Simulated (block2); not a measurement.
# DMRG/3-21G run of H2S (SMILES S)

Aim: the vertical singlet–triplet gap of H2S at DMRG/3-21G, from 2 runs. Input form: a Python script.

Program for the calculation: block2 0.5.4.

4 further runs of the same task are left out: 2 that didn't finish, 2 set aside as unsound or not needed. Runs told in other sessions of the task aren't counted.

**Experimental background.**

For the gas, Raman spectroscopy puts the symmetric stretch ν₁ at 2602 cm⁻¹ at room temperature, in a natural fluid inclusion that also holds CH₄, CO₂ and N₂ [3]. Infrared absorption of H₂S diluted in SF₆ has its characteristic peak at 2625 cm⁻¹ [2]. The first is assigned to ν₁ but lies roughly 10 cm⁻¹ below the value of the isolated molecule, as expected for a dense gas mixture. The second is a maximum within the rotational structure, not a band origin, and does not separate the symmetric from the antisymmetric stretch.

In ice at 10 K, H₂S formed from SO₂ and H atoms absorbs at 2559 cm⁻¹ [1]. A small band at 1860 cm⁻¹ in the deuterium experiment is assigned to the D–S stretch of solid D₂S [1]. Both belong to molecules with neighbours, which lower the stretching frequency, so the gas values suit a free-molecule calculation better. Harmonic S–H frequencies should be expected roughly 4% above the measured fundamentals.

Photofragment excitation of jet-cooled H₂S in argon gives a single rovibronic line, 0₀₀–1₁₀ (upper–lower), at 71877.7 cm⁻¹, and a feature dominated by 1₁₀–0₀₀ at 71916.5 cm⁻¹ [4]. The rotationless band origin lies between them. These lines test energy differences between specific levels, not a vertical excitation energy.

Sources

[1] "Chemical pathways of SO2 with hydrogen atoms on interstellar ice analogues" (2024, arXiv:2411.09129)
[2] "Electrochemical and Infrared Absorption Spectroscopy Detection of SF6 Decomposition Products" (2017, doi:10.3390/s17112627)
[3] "Phase transitions in natural C-O-H-N-S fluid inclusions - implications for gas mixtures and the behavior of solid H2S at low temperatures" (2021, doi:10.1038/s41467-021-27269-6)
[4] "Rotational and nuclear-spin level dependent photodissociation dynamics of H2S" (2021, doi:10.1038/s41467-021-24782-6)

This is context; the session makes no direct comparison.

### 1 The structure to begin with

H2S has 3 atoms, charge 0, and is taken as a singlet. SMILES: `S`. The shape is that of a PBE0-D4/def2-TZVP optimisation.

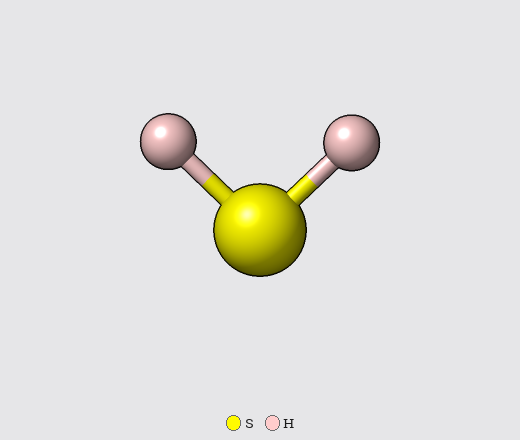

Viewed from a chosen angle; sulfur yellow, hydrogen pink.

### 2 The energy at DMRG/3-21G

File block2_dmrg.py:

```python
import numpy as np
from pyscf import cc, dft, gto, mcscf, mp, scf
from pyblock2._pyscf.ao2mo import integrals as itg
from pyblock2.driver.core import DMRGDriver, SymmetryTypes

mol = gto.M(atom=[
    ("S", (0.495500, -0.280600, 0.243900)),
    ("H", (0.097900, 0.997700, 0.162400)),
    ("H", (-0.593400, -0.717100, -0.406300)),
], basis="3-21g", verbose=3)
print("basis functions          = %d" % (mol.nao))
mf = scf.RHF(mol)
mf.conv_tol = 1e-10
mf.max_cycle = 200
mf.kernel()
if not mf.converged:
    mf = mf.newton().run(mf.mo_coeff, mf.mo_occ)
print("E(HF)                    = %.10f" % (mf.e_tot))
ref = mf
pt = mp.MP2(ref, frozen=5).run()
mycc = cc.CCSD(ref, frozen=5)
mycc.max_cycle = 150
mycc.kernel()
print("E(MP2)                   = %.10f" % (pt.e_tot))
if mycc.converged:
    print("CCSD total energy        = %.10f" % (mycc.e_tot))
    print("CCSD(T) total energy     = %.10f" % (mycc.e_tot + mycc.ccsd_t()))
    print(f"T1                       = {mycc.get_t1_diagnostic():.4f}")
ks = dft.RKS(mol, xc="pbe").set(conv_tol=1e-9, verbose=3).run()
if ks.converged:
    print(f"E(PBE)                   = {ks.e_tot:.8f}")
ks = dft.RKS(mol, xc="m062x").set(conv_tol=1e-9, verbose=3).run()
if ks.converged:
    print("E(M06-2X)                = %.8f" % (ks.e_tot))
ks = dft.RKS(mol, xc="blyp").set(conv_tol=1e-9, verbose=3).run()
if ks.converged:
    print(f"E(BLYP)                  = {ks.e_tot:.8f}")
ks = dft.RKS(mol, xc="revpbe").set(conv_tol=1e-9, verbose=3).run()
if ks.converged:
    print(f"E(revPBE)                = {ks.e_tot:.8f}")
ks = dft.RKS(mol, xc="pbe0").set(conv_tol=1e-9, verbose=3).run()
if ks.converged:
    print("E(PBE0)                  = %.8f" % (ks.e_tot))
occ_no, mo = mcscf.addons.make_natural_orbitals(mp.MP2(mf, frozen=5).run())
mf.mo_coeff = mo
ncas, n_elec, spin, ecore, h1e, g2e, orb_sym = itg.get_rhf_integrals(mf, ncore=5, ncas=12, pg_symm=False, g2e_symm=1)
driver = DMRGDriver(scratch="./tmp", symm_type=SymmetryTypes.SU2, stack_mem=1500 << 20, n_threads=1)
idx = driver.orbital_reordering(h1e, g2e, method="fiedler")
print("orbital order:", idx.tolist())
h1e = h1e[np.ix_(idx, idx)]
g2e = g2e[np.ix_(idx, idx, idx, idx)]
orb_sym = np.array(orb_sym)[idx]
driver.initialize_system(n_sites=ncas, n_elec=n_elec, spin=spin, orb_sym=orb_sym)
mpo = driver.get_qc_mpo(h1e=h1e, g2e=g2e, ecore=ecore, iprint=1)
occs = np.array([1.9] * 4 + [0.1] * 8)[idx]
ket = driver.get_random_mps(tag="GS", bond_dim=25, nroots=1, occs=occs)
bond_dims = [25] * 2 + [50] * 3 + [100] * 4
noises = [0.0001] * 2 + [0.0001] * 3 + [1e-05] * 4 + [0]
thrds = [1e-07] * 9
e = driver.dmrg(mpo, ket, n_sweeps=15, tol=1e-07, bond_dims=bond_dims, noises=noises, thrds=thrds, iprint=1)
ms, dws, es = driver.get_dmrg_results()
print("DW                       = %.3e" % (dws[-1]))
print("final energy             = %.10f" % (e))
dm1 = driver.get_1pdm(ket)
print("occupation numbers       =", np.round(np.linalg.eigvalsh(dm1)[::-1], 5).tolist())
c_act = mf.mo_coeff[:, 5:17][:, idx]
dm_ao = c_act @ dm1 @ c_act.T + 2 * mf.mo_coeff[:, :5] @ mf.mo_coeff[:, :5].T
print("dipole moment (debye)    =", np.round(scf.hf.dip_moment(mol, dm_ao, verbose=0), 4).tolist())
print("max block entropy        = %.4f" % (max(driver.get_bipartite_entanglement(ket))))
ci = mcscf.CASCI(mf, 12, (4, 4))
ci.fix_spin_(ss=0)
ci.fcisolver.conv_tol = 1e-10
ci.fcisolver.max_cycle = 200
ci.kernel()
print("exact diagonalisation    = %.10f" % (ci.e_tot))
```

The run is started by

```console
python block2_dmrg.py
```

Output:

```text
basis functions          = 17
converged SCF energy = -396.70414419816
E(HF)                    = -396.7041441982
E(RMP2) = -396.765683793095  E_corr = -0.0615395949356825
E(SCS-RMP2) = -396.770599928362  E_corr = -0.0664557302026012
E(CCSD) = -396.7811846102819  E_corr = -0.07704041212230944
E(MP2)                   = -396.7656837931
CCSD total energy        = -396.7811846103
CCSD(T) correction = -0.000573723475901217
CCSD(T) total energy     = -396.7817583338
T1                       = 0.0052
converged SCF energy = -397.210979394141
E(PBE)                   = -397.21097939
converged SCF energy = -397.361519943763
E(M06-2X)                = -397.36151994
converged SCF energy = -397.380872906741
E(BLYP)                  = -397.38087291
converged SCF energy = -397.317170164344
E(revPBE)                = -397.31717016
converged SCF energy = -397.249603695098
E(PBE0)                  = -397.24960370
E(RMP2) = -396.765683793095  E_corr = -0.0615395949356825
E(SCS-RMP2) = -396.770599928362  E_corr = -0.0664557302026012
orbital order: [10, 11, 8, 4, 3, 5, 9, 2, 7, 0, 1, 6]
integral symmetrize error =  0.0
integral cutoff error =  0.0
mpo terms =      12294

Build MPO | Nsites =    12 | Nterms =      12294 | Algorithm = FastBIP | Cutoff = 1.00e-20
 Site =     0 /    12 .. Mmpo =    14 DW = 0.00e+00 NNZ =       14 SPT = 0.0000 Tmvc = 0.001 T = 0.002
 Site =     1 /    12 .. Mmpo =    46 DW = 0.00e+00 NNZ =      215 SPT = 0.6661 Tmvc = 0.001 T = 0.003
 Site =     2 /    12 .. Mmpo =    68 DW = 0.00e+00 NNZ =      429 SPT = 0.8629 Tmvc = 0.001 T = 0.003
 Site =     3 /    12 .. Mmpo =    98 DW = 0.00e+00 NNZ =      727 SPT = 0.8909 Tmvc = 0.001 T = 0.004
 Site =     4 /    12 .. Mmpo =   136 DW = 0.00e+00 NNZ =     1051 SPT = 0.9211 Tmvc = 0.001 T = 0.004
 Site =     5 /    12 .. Mmpo =   182 DW = 0.00e+00 NNZ =     1363 SPT = 0.9449 Tmvc = 0.001 T = 0.004
 Site =     6 /    12 .. Mmpo =   136 DW = 0.00e+00 NNZ =     5514 SPT = 0.7772 Tmvc = 0.001 T = 0.007
 Site =     7 /    12 .. Mmpo =    98 DW = 0.00e+00 NNZ =     1049 SPT = 0.9213 Tmvc = 0.000 T = 0.002
 Site =     8 /    12 .. Mmpo =    68 DW = 0.00e+00 NNZ =      726 SPT = 0.8911 Tmvc = 0.000 T = 0.001
 Site =     9 /    12 .. Mmpo =    46 DW = 0.00e+00 NNZ =      429 SPT = 0.8629 Tmvc = 0.000 T = 0.001
 Site =    10 /    12 .. Mmpo =    14 DW = 0.00e+00 NNZ =      215 SPT = 0.6661 Tmvc = 0.000 T = 0.001
 Site =    11 /    12 .. Mmpo =     1 DW = 0.00e+00 NNZ =       14 SPT = 0.0000 Tmvc = 0.000 T = 0.000
Ttotal =      0.033 Tmvc-total = 0.007 MPO bond dimension =   182 MaxDW = 0.00e+00
NNZ =        11746 SIZE =        97060 SPT = 0.8790

Rank =     0 Ttotal =      0.034 MPO method = FastBipartite bond dimension =     182 NNZ =        11746 SIZE =        97060 SPT = 0.8790

Sweep =    0 | Direction =  forward | Bond dimension =   25 | Noise =  1.00e-04 | Dav threshold =  1.00e-07
Time elapsed =      0.119 | E =    -396.7578291191 | DW = 4.65879e-07

Sweep =    1 | Direction = backward | Bond dimension =   25 | Noise =  1.00e-04 | Dav threshold =  1.00e-07
Time elapsed =      0.321 | E =    -396.7770752722 | DE = -1.92e-02 | DW = 1.03058e-05

Sweep =    2 | Direction =  forward | Bond dimension =   50 | Noise =  1.00e-04 | Dav threshold =  1.00e-07
Time elapsed =      0.690 | E =    -396.7808276626 | DE = -3.75e-03 | DW = 1.17678e-06

Sweep =    3 | Direction = backward | Bond dimension =   50 | Noise =  1.00e-04 | Dav threshold =  1.00e-07
Time elapsed =      1.214 | E =    -396.7818751975 | DE = -1.05e-03 | DW = 3.36403e-06

Sweep =    4 | Direction =  forward | Bond dimension =   50 | Noise =  1.00e-04 | Dav threshold =  1.00e-07
Time elapsed =      1.716 | E =    -396.7819037965 | DE = -2.86e-05 | DW = 4.80230e-06

Sweep =    5 | Direction = backward | Bond dimension =  100 | Noise =  1.00e-05 | Dav threshold =  1.00e-07
Time elapsed =      2.582 | E =    -396.7819470506 | DE = -4.33e-05 | DW = 1.03227e-07

Sweep =    6 | Direction =  forward | Bond dimension =  100 | Noise =  1.00e-05 | Dav threshold =  1.00e-07
Time elapsed =      3.734 | E =    -396.7819490588 | DE = -2.01e-06 | DW = 2.76205e-07

Sweep =    7 | Direction = backward | Bond dimension =  100 | Noise =  1.00e-05 | Dav threshold =  1.00e-07
Time elapsed =      4.814 | E =    -396.7819494198 | DE = -3.61e-07 | DW = 1.78550e-07

Sweep =    8 | Direction =  forward | Bond dimension =  100 | Noise =  1.00e-05 | Dav threshold =  1.00e-07
Time elapsed =      5.869 | E =    -396.7819494035 | DE = 1.64e-08 | DW = 2.77924e-07

Sweep =    9 | Direction = backward | Bond dimension =  100 | Noise =  0.00e+00 | Dav threshold =  1.00e-08
Time elapsed =      6.941 | E =    -396.7819497116 | DE = -3.08e-07 | DW = 9.05247e-08

Sweep =   10 | Direction =  forward | Bond dimension =  100 | Noise =  0.00e+00 | Dav threshold =  1.00e-08
Time elapsed =      7.989 | E =    -396.7819497945 | DE = -8.28e-08 | DW = 9.36839e-08

DW                       = 9.368e-08
final energy             = -396.7819497945
occupation numbers       = [1.98876, 1.98647, 1.96699, 1.96308, 0.03588, 0.02839, 0.01126, 0.00886, 0.00431, 0.0038, 0.0011, 0.0011]
dipole moment (debye)    = [-1.3817, 0.7825, -0.6801]
max block entropy        = 0.1978
CASCI E = -396.781950245739  E(CI) = -16.1606728776105  S^2 = 0.0000000
exact diagonalisation    = -396.7819502457
```

Run time: 16 s. Hardware: 1 thread of Arm Neoverse V2, shared host; peak memory 0.29 GiB.

### 3 The triplet: the energy at DMRG/3-21G

File dmrg.py:

```python
import numpy as np
from pyscf import cc, dft, gto, mcscf, mp, scf
from pyblock2._pyscf.ao2mo import integrals as itg
from pyblock2.driver.core import DMRGDriver, SymmetryTypes

geom = """
S      0.495500    -0.280600     0.243900
H      0.097900     0.997700     0.162400
H     -0.593400    -0.717100    -0.406300
"""
mol = gto.M(
    atom=geom,
    basis="3-21g",
    charge=0,
    spin=2,
    verbose=3,
    max_memory=2000,
)
print("nao                      = %d" % (mol.nao))
mf = scf.ROHF(mol)
mf.conv_tol = 1e-10
mf.max_cycle = 200
mf.kernel()
if not mf.converged:
    mf = mf.newton().run(mf.mo_coeff, mf.mo_occ)
print("reference energy         = %.10f" % (mf.e_tot))
# single-reference ladder for comparison
ref = scf.UHF(mol).run(mf.make_rdm1(), conv_tol=1e-10)
pt = mp.MP2(ref, frozen=5).run()
mycc = cc.CCSD(ref, frozen=5)
mycc.max_cycle = 150
mycc.kernel()
print(f"E(MP2)                   = {pt.e_tot:.10f}")
if mycc.converged:
    print("CCSD total energy        = %.10f" % (mycc.e_tot))
    print("E(CCSD(T))               = %.10f" % (mycc.e_tot + mycc.ccsd_t()))
# a few density functionals on the same geometry and basis
ks = dft.UKS(mol, xc="pbe").set(conv_tol=1e-9, verbose=3).run(mf.make_rdm1())
if ks.converged:
    print("E(PBE)                   = %.8f" % (ks.e_tot))
ks = dft.UKS(mol, xc="m062x").set(conv_tol=1e-9, verbose=3).run(mf.make_rdm1())
if ks.converged:
    print(f"E(M06-2X)                = {ks.e_tot:.8f}")
ks = dft.UKS(mol, xc="blyp").set(conv_tol=1e-9, verbose=3).run(mf.make_rdm1())
if ks.converged:
    print("E(BLYP)                  = %.8f" % (ks.e_tot))
ks = dft.UKS(mol, xc="revpbe").set(conv_tol=1e-9, verbose=3).run(mf.make_rdm1())
if ks.converged:
    print("E(revPBE)                = %.8f" % (ks.e_tot))
ks = dft.UKS(mol, xc="pbe0").set(conv_tol=1e-9, verbose=3).run(mf.make_rdm1())
if ks.converged:
    print("E(PBE0)                  = %.8f" % (ks.e_tot))
# rotate to MP2 natural orbitals
occ_no, mo = mcscf.addons.make_natural_orbitals(mp.MP2(mf.to_uhf(), frozen=5).run())
mf.mo_coeff = mo
ncas, n_elec, spin, ecore, h1e, g2e, orb_sym = itg.get_rhf_integrals(mf, ncore=5, ncas=12, pg_symm=False, g2e_symm=1)
driver = DMRGDriver(scratch="./tmp", symm_type=SymmetryTypes.SU2, stack_mem=1500 << 20, n_threads=1)
# orbital ordering
idx = driver.orbital_reordering(h1e, g2e, method="fiedler")
print("orbital order:", idx.tolist())
h1e = h1e[np.ix_(idx, idx)]
g2e = g2e[np.ix_(idx, idx, idx, idx)]
orb_sym = np.array(orb_sym)[idx]
driver.initialize_system(n_sites=ncas, n_elec=n_elec, spin=spin, orb_sym=orb_sym)
mpo = driver.get_qc_mpo(h1e=h1e, g2e=g2e, ecore=ecore, iprint=0)
occs = np.array([1.8] * 3 + [1.0] * 2 + [0.2] * 7)[idx]
ket = driver.get_random_mps(tag="GS", bond_dim=25, nroots=1, occs=occs)
bond_dims = [25] * 2 + [50] * 2 + [100] * 4
noises = [0.0001] * 2 + [0.0001] * 2 + [1e-05] * 4 + [0]
thrds = [1e-08] * 8
e = driver.dmrg(mpo, ket, n_sweeps=14, tol=1e-06, bond_dims=bond_dims, noises=noises, thrds=thrds, iprint=1)
ms, dws, es = driver.get_dmrg_results()
print("DW                       = %.3e" % (dws[-1]))
print("total energy             = %.10f" % (e))
dm1 = driver.get_1pdm(ket)
print("NOONs                    =", np.round(np.linalg.eigvalsh(dm1)[::-1], 5).tolist())
c_act = mf.mo_coeff[:, 5:17][:, idx]
dm_ao = c_act @ dm1 @ c_act.T + 2 * mf.mo_coeff[:, :5] @ mf.mo_coeff[:, :5].T
print("dipole / D               =", np.round(scf.hf.dip_moment(mol, dm_ao, verbose=0), 4).tolist())
print(f"max block entropy        = {max(driver.get_bipartite_entanglement(ket)):.4f}")
# exact diagonalisation in the same space
ci = mcscf.CASCI(mf, 12, (5, 3))
ci.fix_spin_(ss=2)
ci.fcisolver.conv_tol = 1e-10
ci.fcisolver.max_cycle = 200
ci.kernel()
print("E(FCI)                   = %.10f" % (ci.e_tot))
```

The run is started by

```console
python dmrg.py
```

Output:

```text
nao                      = 17
converged SCF energy = -396.4750150503
reference energy         = -396.4750150503
converged SCF energy = -396.477870770008  <S^2> = 2.0144926  2S+1 = 3.0096462
E(UMP2) = -396.52627795149  E_corr = -0.0484071814825034
E(SCS-UMP2) = -396.529943127081  E_corr = -0.0520723570726657
E(UCCSD) = -396.5426921861263  E_corr = -0.0648214161182487
E(MP2)                   = -396.5262779515
CCSD total energy        = -396.5426921861
UCCSD(T) correction = -0.000591232081028478
E(CCSD(T))               = -396.5432834182

WARN: HOMO -0.0250577055546527 >= LUMO -0.256609442828814

WARN: HOMO -0.0147368006452566 >= LUMO -0.233625338909812

WARN: HOMO -0.0182882187221887 >= LUMO -0.242116979533085

WARN: HOMO -0.0186658515362474 >= LUMO -0.243074889264091

WARN: HOMO -0.0188485740456845 >= LUMO -0.243081160941561

WARN: HOMO -0.0188216883779589 >= LUMO -0.243066567657119

WARN: HOMO -0.0188360086773693 >= LUMO -0.243069954717147

WARN: HOMO -0.0188345277213621 >= LUMO -0.243069956541491

WARN: HOMO -0.018834547009974 >= LUMO -0.243069766229137

converged SCF energy = -396.981077931615  <S^2> = 2.0012291  2S+1 = 3.0008193
E(PBE)                   = -396.98107793

WARN: HOMO -0.0905225823494721 >= LUMO -0.175399829421697

WARN: HOMO -0.0836405551246019 >= LUMO -0.159825934411879

WARN: HOMO -0.0861321139628155 >= LUMO -0.164043539212111

WARN: HOMO -0.0863338760986569 >= LUMO -0.16369295155423

WARN: HOMO -0.0863322139406366 >= LUMO -0.163641762734416

WARN: HOMO -0.0863537046096328 >= LUMO -0.16366169970612

WARN: HOMO -0.0863489974564922 >= LUMO -0.163661757700813

WARN: HOMO -0.086347162881464 >= LUMO -0.163658773153822

WARN: HOMO -0.0863472512012158 >= LUMO -0.163658395762425

WARN: HOMO -0.0863470473643806 >= LUMO -0.163658250809062

converged SCF energy = -397.12257348919  <S^2> = 2.0028563  2S+1 = 3.0019036
E(M06-2X)                = -397.12257349

WARN: HOMO -0.0204510650417297 >= LUMO -0.255097960744676

WARN: HOMO -0.00753869126868068 >= LUMO -0.230743208546288

WARN: HOMO -0.0117570217598072 >= LUMO -0.239667173089932

WARN: HOMO -0.0122555882232208 >= LUMO -0.240721176160224

WARN: HOMO -0.0125071430747646 >= LUMO -0.24064471873101

WARN: HOMO -0.0124691917693447 >= LUMO -0.240646448299092

WARN: HOMO -0.0124850179920498 >= LUMO -0.240644350013324

WARN: HOMO -0.0124832069681414 >= LUMO -0.240644597692016

WARN: HOMO -0.0124832271240384 >= LUMO -0.240644366055301

converged SCF energy = -397.151943633336  <S^2> = 2.001336  2S+1 = 3.0008905
E(BLYP)                  = -397.15194363

WARN: HOMO -0.0259755558973218 >= LUMO -0.252532729503435

WARN: HOMO -0.0152939375633087 >= LUMO -0.230902932294447

WARN: HOMO -0.0185952126820969 >= LUMO -0.238494124278617

WARN: HOMO -0.0190211704072557 >= LUMO -0.239388918739062

WARN: HOMO -0.0192126898192692 >= LUMO -0.239373868428441

WARN: HOMO -0.0191816122267572 >= LUMO -0.239365288727002

WARN: HOMO -0.0191934662427474 >= LUMO -0.239367556552119

WARN: HOMO -0.0191922210195561 >= LUMO -0.239367576848931

WARN: HOMO -0.01919225258544 >= LUMO -0.239367440302603

converged SCF energy = -397.088514745635  <S^2> = 2.0012749  2S+1 = 3.0008498
E(revPBE)                = -397.08851475

WARN: HOMO -0.0604307733579958 >= LUMO -0.210600556244629

WARN: HOMO -0.0534546906147089 >= LUMO -0.193417227050538

WARN: HOMO -0.0559438465942066 >= LUMO -0.198890356352506

WARN: HOMO -0.0562062546720474 >= LUMO -0.198992060977073

WARN: HOMO -0.0562116503461509 >= LUMO -0.198924356406055

WARN: HOMO -0.0562215654189739 >= LUMO -0.198932292489246

WARN: HOMO -0.0562174497669035 >= LUMO -0.198932168755622

WARN: HOMO -0.0562165239687205 >= LUMO -0.198931566552223

WARN: HOMO -0.0562174723053617 >= LUMO -0.198931309188507

WARN: HOMO -0.056217423389634 >= LUMO -0.198931290017198

converged SCF energy = -397.017225192431  <S^2> = 2.0030688  2S+1 = 3.0020451
E(PBE0)                  = -397.01722519
E(UMP2) = -396.524829619158  E_corr = -0.0498145688573423
E(SCS-UMP2) = -396.52872003628  E_corr = -0.0537049859793965
orbital order: [11, 9, 3, 5, 1, 2, 7, 10, 0, 6, 4, 8]

Sweep =    0 | Direction =  forward | Bond dimension =   25 | Noise =  1.00e-04 | Dav threshold =  1.00e-08
Time elapsed =      0.322 | E =    -396.5346358992 | DW = 2.02297e-05

Sweep =    1 | Direction = backward | Bond dimension =   25 | Noise =  1.00e-04 | Dav threshold =  1.00e-08
Time elapsed =      0.608 | E =    -396.5397909444 | DE = -5.16e-03 | DW = 3.23301e-04

Sweep =    2 | Direction =  forward | Bond dimension =   50 | Noise =  1.00e-04 | Dav threshold =  1.00e-08
Time elapsed =      1.084 | E =    -396.5429140143 | DE = -3.12e-03 | DW = 2.71670e-05

Sweep =    3 | Direction = backward | Bond dimension =   50 | Noise =  1.00e-04 | Dav threshold =  1.00e-08
Time elapsed =      1.708 | E =    -396.5431978815 | DE = -2.84e-04 | DW = 5.46478e-05

Sweep =    4 | Direction =  forward | Bond dimension =  100 | Noise =  1.00e-05 | Dav threshold =  1.00e-08
Time elapsed =      2.749 | E =    -396.5434674196 | DE = -2.70e-04 | DW = 3.12380e-06

Sweep =    5 | Direction = backward | Bond dimension =  100 | Noise =  1.00e-05 | Dav threshold =  1.00e-08
Time elapsed =      4.255 | E =    -396.5435059848 | DE = -3.86e-05 | DW = 6.67153e-06

Sweep =    6 | Direction =  forward | Bond dimension =  100 | Noise =  1.00e-05 | Dav threshold =  1.00e-08
Time elapsed =      5.756 | E =    -396.5435119927 | DE = -6.01e-06 | DW = 6.19042e-06

Sweep =    7 | Direction = backward | Bond dimension =  100 | Noise =  1.00e-05 | Dav threshold =  1.00e-08
Time elapsed =      7.218 | E =    -396.5435129634 | DE = -9.71e-07 | DW = 6.80199e-06

Sweep =    8 | Direction =  forward | Bond dimension =  100 | Noise =  0.00e+00 | Dav threshold =  1.00e-07
Time elapsed =      8.537 | E =    -396.5435129607 | DE = 2.65e-09 | DW = 5.49429e-06

DW                       = 5.494e-06
total energy             = -396.5435129607
NOONs                    = [1.98783, 1.97121, 1.96964, 0.99667, 0.99551, 0.04742, 0.00875, 0.00817, 0.00482, 0.00442, 0.00359, 0.00197]
dipole / D               = [-0.5308, 0.3026, -0.2611]
max block entropy        = 0.2635
CASCI E = -396.543533814722  E(CI) = -15.9222343882225  S^2 = 2.0000000
E(FCI)                   = -396.5435338147
```

Wall time 20 s (1 thread of Arm Neoverse V2, shared host); peak memory 0.29 GiB.

### 4 Results

Level: DMRG/3-21G, 5 core orbitals frozen.

| quantity | value |
| --- | --- |
| run 1, DMRG/3-21G: total energy | -396.78195 Eh |
| run 1, DMRG/3-21G: dipole moment (of the density that the program reports) | 1.73 D |
| run 1, DMRG/3-21G: T1 diagnostic of the CCSD step | 0.005 |
| triplet: total energy | -396.54351 Eh |
| triplet: dipole moment (of the density that the program reports) | 0.66 D |
| vertical energy of the triplet above the singlet | 6.488 eV |

**Reading.** At this shape the triplet lies 6.49 eV (150 kcal/mol) above the singlet.
